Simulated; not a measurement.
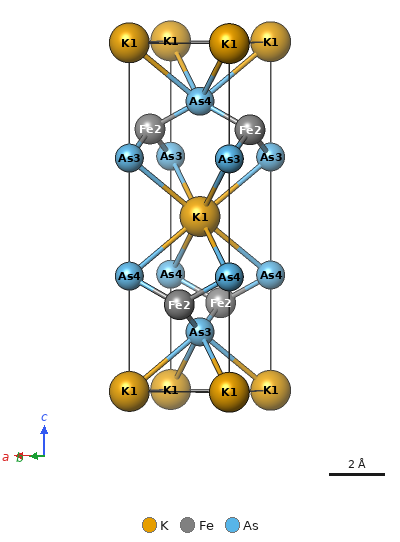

Fig. 1: The input geometry (ball-and-stick view of the cell 2 times as large as that of the calculation, set on its symmetry axes, seen at an oblique angle; atoms are numbered from 1 in the order of the input).

**Single-point calculation, with input and output: KFeAs2**

System: KFeAs2 (I-4m2, 4 atoms in the cell).
Method: DFT PBE, scalar-relativistic, plane waves, PAW, spin-polarised.

The structure derives from a Materials Project entry. Figures and captions count atoms from 1; the log counts them from 0 in places.

The input
```yaml
crystal:
  lattice:
    - [-1.980368, 1.980368, 6.383019]
    - [1.980368, -1.980368, 6.383019]
    - [1.980368, 1.980368, -6.383019]
  atoms:
    - { symbol: K, position: [0.0, 0.0, 0.0] }
    - { symbol: Fe, position: [0.25, 0.75, 0.5], spin: 4.0 }
    - { symbol: As, position: [0.669262, 0.669262, 0.0] }
    - { symbol: As, position: [0.330738, 0.330738, 0.0] }
basis:
  ecutwfc: 420
kpoints:
  mp_grid: { grid: [6, 6, 6] }
hamiltonian:
  xc: pbe
scf:
  occupations: { method: gaussian, width: 0.1 }
output:
  forces: true
  stress: true
  eigenvalues: true
  populations: true
magnetization:
  spin_polarized: true
```

Launched with:
```bash
dft run input.yaml --threads 1 --pin off --max-ram 2560MiB --backend cpu --events-out ev --progress --plain --runs-dir out
```

Log
```
basis.fft_grid_basis auto: the FFT boxes are laid along the combinations [[1, 0, 1], [0, 1, 1], [0, 0, 1]] of the cell's own vectors, 3.961, 3.961 and 6.970 Å long. The dense box has 27×27×48 points. Along the cell's own vectors, as sized, it would have 48×48×48, 3.16 times as many. Of the 8 symmetry operations that the crystal satisfies within crystal.symmetry.tolerance (time reversal apart; of a slab, those that keep its plane) the dense box along the cell's own vectors carries 8, and the one as laid loses 6 of those. basis.fft_grid_basis: typed keeps the cell's own vectors: state it where this run's energies or levels are differenced outside the engine with another run's, or held beside a run that keeps those vectors.
Engine: dft, aarch64-unknown-linux-gnu
Pseudopotentials: kind: paw
Pseudopotential: K, paw, valence charge 9, recommended cutoff 420 eV (normal), K.paw
Pseudopotential: Fe, paw, valence charge 16, recommended cutoff 420 eV (normal), Fe.paw
Pseudopotential: As, paw, valence charge 15, recommended cutoff 420 eV (normal), As.paw
Functional definition: PBE
  parameter kappa = 0.804
  parameter beta = 0.06672455060314922
  exchange = pbe_x(kappa = kappa, mu = beta*pi^2/3)
  correlation = pbe_c(beta = beta)
Crystal: 4 atoms, lattice volume = 100.133 Å³
Basis set: ecut = 420 eV, 1977 PW (Γ), FFT grids on a1+a3, a2+a3, a3, exchange–correlation on 54×54×96 points (8 copies of the dense FFT grid, shifted against one another)
Bands: 36, of which v1, the nominal top of the filled ones, is band 28 counted from 1 (27 counted from 0)
Symmetry: 8 space group operations
Space group: I-4m2 (ITA 119), of the structure as read, at distance tolerance 4.6e-5 Å
Magnetic group: BNS 119.315 (UNI 975), of the structure as read, at distance tolerance 4.6e-5 Å
k-points: 30 of 216 (time reversal used)
Non-local potential: K, projectors of the file, l = 0: 3, l = 1: 2, l = 2: 2
Non-local potential: Fe, projectors of the file, l = 0: 3, l = 1: 2, l = 2: 3, l = 3: 1
Non-local potential: As, projectors of the file, l = 0: 2, l = 1: 2, l = 2: 3, l = 3: 1
PAW form: soft (Blöchl's): semilocal exchange-correlation on the pseudo side does not see the compensation charge
PAW one-centre angular grid: K, 110 points (default); XC on 64 Gauss nodes
PAW one-centre angular grid: Fe, 590 points (default); XC on 64 Gauss nodes
PAW one-centre angular grid: As, 590 points (default); XC on 64 Gauss nodes
Initial density: superposition of atomic densities (chi_scale 0.1, normalization cell, long waves kept (reshape's long-wave potential 0.04 eV rms))
Starting moments: Σ|m| = 4 μB on 1 of 4 sites
Initial wavefunctions: pseudopotential atomic-orbital guess
Functional: x = pbe(κ = 0.804, μ = 0.2195149727645171), c = pbe(β = 0.06672455060314922)
SCF iter   1: F=—  HF=-15730.707961 eV  |F-HF|=—  |Δ(HF+E_count)|=         —  Δρ=7.88e-2 (↑6.45e-2 ↓7.88e-2)  dr2=2.84e0  dr2_m=4.35e0  M=1.797 μB ∫|m|=2.265 μB  β_m=0.30  ethr=3.10e-3  ⟨swp⟩=8.0  Hψ=9299  notcnv=0  defer=4
Mixer restart at iter 1: flushing history
preconditioner: auto → Kerker (q_TF=auto, 2.469 Å⁻¹)  [metal: Δε(μ)=0.028 eV  Ē_g=10.354 eV  σ=0.100 eV  W_gap=0.16  n_scr=32 (ndim 8)  ℏωp=18.6 eV  f_vac=0.003  D(μ)=4.55/eV (n_scr^D=32)]
spin=Collinear: Kerker preconditioning applied to the charge; magnetization (m = ρ↑ − ρ↓) channel mixes plain (no charge-response kernel on spin).
SCF iter   2: F=—  HF=-15730.888120 eV  |F-HF|=—  |Δ(HF+E_count)|=   1.80e-1  Δρ=6.70e-2 (↑5.90e-2 ↓6.70e-2)  dr2=1.81e0  dr2_m=3.42e0  M=1.457 μB ∫|m|=1.970 μB  β_m=0.37  ethr=3.10e-3  ⟨swp⟩=2.0  Hψ=2987  notcnv=0  defer=178
SCF iter   3: F=—  HF=-15730.928953 eV  |F-HF|=—  |Δ(HF+E_count)|=   4.08e-2  Δρ=3.47e-2 (↑1.41e-2 ↓3.47e-2)  dr2=8.95e-1  dr2_m=5.11e-1  M=0.698 μB ∫|m|=1.151 μB  β_m=0.52  ethr=3.10e-3  ⟨swp⟩=2.6  Hψ=3357  notcnv=0  defer=178
SCF iter   4: F=—  HF=-15730.535446 eV  |F-HF|=—  |Δ(HF+E_count)|=   3.94e-1  Δρ=1.83e-2 (↑7.62e-3 ↓1.83e-2)  dr2=3.19e-1  dr2_m=7.43e-2  M=0.322 μB ∫|m|=0.619 μB  β_m=0.49  ethr=1.63e-3  ⟨swp⟩=3.3  Hψ=4491  notcnv=0  defer=171
SCF iter   5: F=—  HF=-15730.774062 eV  |F-HF|=—  |Δ(HF+E_count)|=   2.39e-1  Δρ=7.66e-3 (↑3.34e-3 ↓7.66e-3)  dr2=6.20e-2  dr2_m=1.34e-2  M=0.525 μB ∫|m|=0.803 μB  β_m=0.74  ethr=5.80e-4  ⟨swp⟩=2.4  Hψ=3240  notcnv=0  defer=170
SCF iter   6: F=—  HF=-15730.834641 eV  |F-HF|=—  |Δ(HF+E_count)|=   6.06e-2  Δρ=3.09e-3 (↑2.61e-3 ↓3.09e-3)  dr2=3.24e-2  dr2_m=2.52e-4  M=0.634 μB ∫|m|=0.884 μB  β_m=0.87  ethr=1.13e-4  ⟨swp⟩=2.0  Hψ=3072  notcnv=0  defer=171
SCF iter   7: F=—  HF=-15730.839747 eV  |F-HF|=—  |Δ(HF+E_count)|=   5.11e-3  Δρ=1.05e-3 (↑5.52e-4 ↓1.05e-3)  dr2=3.14e-3  dr2_m=3.64e-4  M=0.653 μB ∫|m|=0.885 μB  β_m=0.90  ethr=5.88e-5  ⟨swp⟩=2.0  Hψ=2884  notcnv=0  defer=168
SCF iter   8: F=—  HF=-15730.839685 eV  |F-HF|=—  |Δ(HF+E_count)|=   6.22e-5  Δρ=4.76e-4 (↑4.76e-4 ↓3.89e-4)  dr2=1.06e-3  dr2_m=6.12e-6  M=0.656 μB ∫|m|=0.882 μB  β_m=0.95  ethr=5.71e-6  ⟨swp⟩=2.6  Hψ=3416  notcnv=0  defer=164
SCF iter   9: F=—  HF=-15730.839664 eV  |F-HF|=—  |Δ(HF+E_count)|=   2.11e-5  Δρ=3.94e-4 (↑1.40e-4 ↓3.94e-4)  dr2=3.22e-4  dr2_m=1.85e-5  M=0.659 μB ∫|m|=0.879 μB  β_m=0.88  ethr=1.93e-6  ⟨swp⟩=1.9  Hψ=2397  notcnv=0  defer=164
SCF iter  10: F=—  HF=-15730.839621 eV  |F-HF|=—  |Δ(HF+E_count)|=   4.28e-5  Δρ=6.90e-5 (↑6.90e-5 ↓4.73e-5)  dr2=2.19e-5  dr2_m=2.73e-7  M=0.660 μB ∫|m|=0.876 μB  β_m=0.94  ethr=5.85e-7  ⟨swp⟩=2.0  Hψ=2599  notcnv=0  defer=164
SCF iter  11: F=—  HF=-15730.839623 eV  |F-HF|=—  |Δ(HF+E_count)|=   1.33e-6  Δρ=1.87e-5 (↑1.54e-5 ↓1.87e-5)  dr2=3.80e-6  dr2_m=1.55e-8  M=0.660 μB ∫|m|=0.876 μB  β_m=0.97  ethr=3.98e-8  ⟨swp⟩=1.7  Hψ=2264  notcnv=0  defer=164
SCF iter  12: F=—  HF=-15730.839624 eV  |F-HF|=—  |Δ(HF+E_count)|=   1.22e-6  Δρ=2.99e-5 (↑2.56e-5 ↓2.99e-5)  dr2=3.43e-6  dr2_m=7.47e-9  M=0.660 μB ∫|m|=0.876 μB  β_m=0.97  ethr=6.90e-9  ⟨swp⟩=2.8  Hψ=3921  notcnv=0  defer=164
SCF iter  13: F=—  HF=-15730.839623 eV  |F-HF|=—  |Δ(HF+E_count)|=   3.33e-7  Δρ=3.97e-6 (↑2.29e-6 ↓3.97e-6)  dr2=4.74e-8  dr2_m=4.76e-9  M=0.659 μB ∫|m|=0.876 μB  β_m=0.98  ethr=6.23e-9  ⟨swp⟩=2.0  Hψ=2479  notcnv=0  defer=164
SCF iter  14: F=—  HF=-15730.839624 eV  |F-HF|=—  |Δ(HF+E_count)|=   2.07e-8  Δρ=2.38e-6 (↑1.57e-6 ↓2.38e-6)  dr2=1.57e-8  dr2_m=3.17e-10  M=0.659 μB ∫|m|=0.876 μB  β_m=0.99  ethr=8.61e-11  ⟨swp⟩=2.0  Hψ=2684  notcnv=0  defer=164
SCF iter  15: F=-15730.839624 eV  HF=-15730.839624 eV  |F-HF|=9.16e-9  |Δ(HF+E_count)|=   3.09e-9  Δρ=1.66e-6 (↑1.36e-6 ↓1.66e-6)  dr2=1.03e-8  dr2_m=6.37e-11  M=0.659 μB ∫|m|=0.876 μB  ethr=2.86e-11  ⟨swp⟩=8.9  Hψ=9269  notcnv=0
SCF 1 converged in 15 iterations: F = -15730.839624 eV  dr2 = 1.03e-8
  greatest PAW one-centre occupation: 1.001 electrons in one spin orbital (limit 2), on the Fe atom at site 1 (counted from 0), in its partial waves of l = 1
```

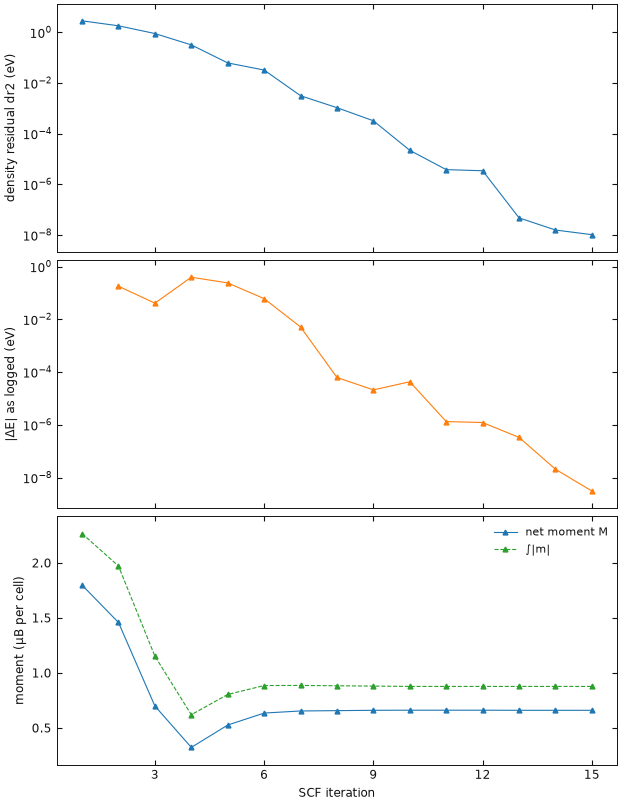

Fig. 2: Convergence of the self-consistent field: density residual dr2, size of the energy change and magnetic moment against the SCF iteration. The residual falls at every step. The net moment goes from 1.8 to 0.7 μB per cell.

```
SCF converged after 15 iterations
Magnetization: 0.6593 μB (27.8297 up, 27.1703 down)
Absolute magnetization: 0.8771 μB (∫|ρ↑−ρ↓|, with the PAW one-centre terms)
Spin contamination: 0.0534 ħ² per cell (⟨S²⟩ above its minimum at these occupations)
Per-site moments (μB) at R_I (Å): [(-0.002502328925991755, 1.459153877587248), (0.6668989240074338, 0.920920354917929), (-0.018951005780155794, 0.9209203549179292), (-0.018951005780155905, 0.920920354917929)]
Free energy (F): -15730.839624 eV
Harris-Foulkes:  -15730.839624 eV  (|F-HF|=9.16e-9)
Internal energy: -15730.823722 eV  (E = F + TS)
E sigma→0 (E₀):  -15730.831673 eV
Entropy (-TS):   -0.015902 eV (-3.975 meV/atom)
Fermi energy:    7.560143 eV
--- Per-component energies (eV) ---
  E_band       = -998.791237
  E_kinetic    = 814.589046
  E_local      = -8826.695582  (includes V_loc(G=0)·N_el)
  E_nonlocal   = -1111.708187
  E_hartree    = 4231.777878
  E_xc         = -411.154873
  E_vxc        = -474.690548  (∫ρ·V_xc dr)
  E_paw        = -5818.238174  (= ΣΔE_a)
  E_vpaw       = 136.166351  (= ΣTr[D̂ρ^β])
  E_aug_tail   = 0.000898  (compensation charges beyond the density's cutoff)
  E_ewald      = -4609.394727
  E_smearing   = -0.015902  (= −TS)
  E_closure    = -0.000000  (closes the sum)
  Σ components = -15730.839624   (vs F -15730.839624, Δ=0.00e0)
--- Forces (eV/Å), atoms counted from 1 ---
  atom   1  K     -0.00000000     0.00000000    -0.00000000
  atom   2  Fe    -0.00000000     0.00000000    -0.00000000
  atom   3  As    -0.00000000     0.00000000    -0.04993563
  atom   4  As     0.00000000     0.00000000     0.04993563
  max |Σ_I F_I| component: 3.12e-17 eV/Å
--- Stress (GPa, compression-positive) ---
        0.366042       0.000000      -0.000000
        0.000000       0.366042       0.000000
       -0.000000       0.000000       0.014851
  P = ⅓ Tr σ = 0.2490 GPa (2.490 kbar)
--- Band table (eV; the first three rows and the last of 60) ---
  k-point 0 ↑: bands = ["-79.5413", "-45.6702", "-45.6702", "-45.5733", "-27.7438", "-27.7434", "-27.7238", "-27.7238", "-27.6894", "-27.6849", "-27.6348", "-27.6348", "-27.6289", "-27.6273", "-23.0227", "-6.5299", "-6.4734", "-6.4734", "-4.0759", "-2.2302", "3.9972", "4.6657", "4.7185", "4.7185", "6.1320", "6.7314", "6.7314", "6.9670", "10.2819", "10.2819", "10.3166", "11.1128", "11.5553", "13.0123", "13.1439", "13.5199"]
  k-point 1 ↑: bands = ["-79.5413", "-45.6707", "-45.6707", "-45.5730", "-27.7431", "-27.7428", "-27.7246", "-27.7233", "-27.6889", "-27.6855", "-27.6365", "-27.6353", "-27.6285", "-27.6273", "-23.0163", "-6.5353", "-6.5160", "-6.5049", "-3.7149", "-2.2722", "4.1255", "4.5278", "4.6561", "4.9025", "5.2688", "6.5131", "6.7132", "7.0313", "9.0119", "9.0156", "10.3886", "12.3959", "12.7354", "13.7395", "13.8021", "14.4457"]
  k-point 2 ↑: bands = ["-79.5412", "-45.6715", "-45.6715", "-45.5724", "-27.7418", "-27.7416", "-27.7262", "-27.7222", "-27.6879", "-27.6867", "-27.6399", "-27.6363", "-27.6279", "-27.6275", "-23.0035", "-6.6183", "-6.6005", "-6.4645", "-2.9090", "-2.3310", "3.5023", "3.9742", "4.6767", "5.2611", "5.4756", "6.3727", "6.5238", "6.8422", "7.7843", "8.0702", "9.1517", "11.8965", "13.1174", "13.5179", "13.8187", "14.0700"]
  k-point 29 ↓: bands = ["-78.7734", "-44.9880", "-44.9880", "-44.6856", "-27.7501", "-27.7497", "-27.7280", "-27.7280", "-27.6969", "-27.6925", "-27.6382", "-27.6382", "-27.6321", "-27.6308", "-23.0241", "-6.5661", "-6.4748", "-6.4748", "-3.9130", "-2.4501", "4.2954", "4.9638", "4.9638", "5.0271", "6.7542", "6.8149", "6.8149", "8.1977", "9.0335", "10.4940", "10.4940", "11.2246", "11.5174", "13.6655", "13.8553", "14.6171"]
--- Löwdin populations: 4 sites ---
  site symbol       q [e]    m [muB]
     0      K      8.3067    -0.0051
     1     Fe     15.6595     0.7187
     2     As     15.3912    -0.0324
     3     As     15.3912    -0.0324
  spilling = 0.004569 (of n_electrons = 55.000000)
```

File populations.tsv
```
# site	symbol	l	j	q_up	q_dn
# orbitals = lowdin
# n_electrons = 55.000000
# spilling = 0.004569
0	K	0_3S	-	0.994241	0.994307
0	K	0_4S	-	0.162948	0.167663
0	K	1_3P	-	2.993623	2.993950
1	Fe	0_3S	-	0.988206	0.988422
1	Fe	0_4S	-	0.292672	0.274123
1	Fe	1_3P	-	2.995144	2.994740
1	Fe	2_3D	-	3.913100	3.213097
2	As	0_4S	-	0.882118	0.877986
2	As	1_4P	-	1.797887	1.834485
2	As	2_3D	-	4.999433	4.999321
3	As	0_4S	-	0.882118	0.877986
3	As	1_4P	-	1.797887	1.834485
3	As	2_3D	-	4.999433	4.999321
```

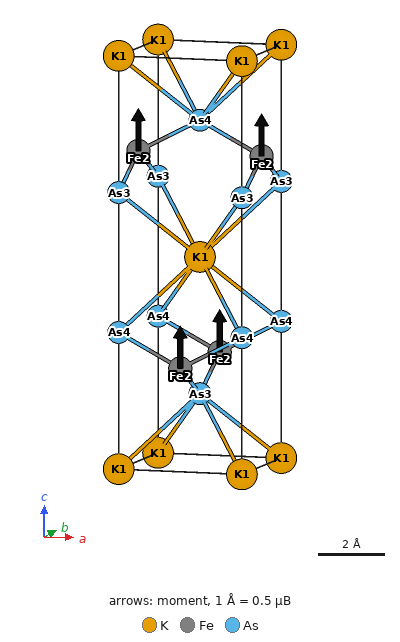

Fig. 3: Magnetic moments of the sites as black arrows (ball-and-stick view of the cell 2 times as large as that of the calculation, set on its symmetry axes, seen slightly off an axis; atoms are numbered from 1 in the order of the input); small moments hardly show. The run is collinear, so the axis drawn is arbitrary. Site moments: Fe2 (0.67 μB). They are counted near the atoms and needn't add up to the moment of the cell.

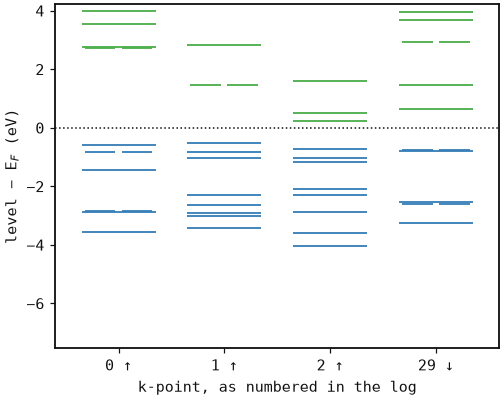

Fig. 4: Kohn–Sham levels near the Fermi level (dotted) at the few k-points that the log prints; levels within 0.02 eV of each other stand side by side. The system is metallic on the full mesh.

Summary

```json
{"quantity": "outcome", "value": "converged"}
{"quantity": "space group (tolerance 0.01 Å)", "value": "I-4m2 (119)"}
{"quantity": "electrons treated", "value": "55"}
{"quantity": "free energy", "value": "−15730.8396 eV"}
{"quantity": "Fermi energy", "value": "7.560 eV"}
{"quantity": "gap on the k-point mesh", "value": "none (metallic)"}
{"quantity": "net moment of the cell", "value": "0.66 μB"}
{"quantity": "integrated absolute moment", "value": "0.88 μB"}
{"quantity": "pressure", "value": "0.25 GPa"}
{"quantity": "largest force (length of the vector)", "value": "0.050 eV/Å"}
{"quantity": "hardware", "value": "1 thread of Arm Neoverse V1, 24 GiB of memory available, shared host"}
{"quantity": "wall time", "value": "40 s"}
{"quantity": "peak memory", "value": "0.44 GiB"}
```
